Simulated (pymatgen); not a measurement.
# X-ray and neutron powder patterns of Fe₈N

Fe₈N (space group I4/mmm, No. 139); a = 5.708 Å and c = 6.186 Å (computed by DFT). Both patterns were computed from this one structure by kinematic theory, for Co Kα₁ radiation (1.7890 Å) and neutrons of 1 Å (nuclear scattering alone). The axis d doesn’t depend on the wavelength, so lines of the same planes stand at the same place.

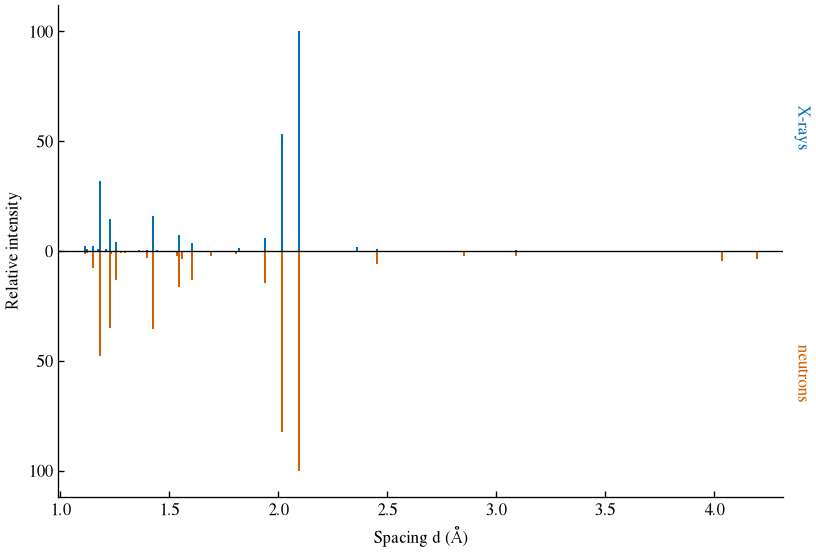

(202), at d = 2.098 Å, is the strongest line with both in the range shown. (220) goes from 53 % with X-rays to 83 % with neutrons. X-rays scatter from electrons, so Fe with 26 of them outweighs N with 7, and the atoms' scattering falls off towards small d. Neutrons scatter from nuclei, without such a fall-off, and with scattering lengths that have nothing to do with the number of electrons: 9.4 fm for Fe and 9.4 fm for N. The X-ray pattern was computed with the atoms at rest, the neutron pattern with B factors of 1.3 to 1.7 Å². Both patterns are scaled to their strongest line in the range shown; lines under about 0.5 % are missing.

What the underlying runs cost (pymatgen, Fe8N), all on 1 thread of Arm Neoverse V1, shared host:

| run | wall time |
| --- | --- |
| X-ray powder pattern | 1.4 s |
| neutron powder pattern | 1.5 s |
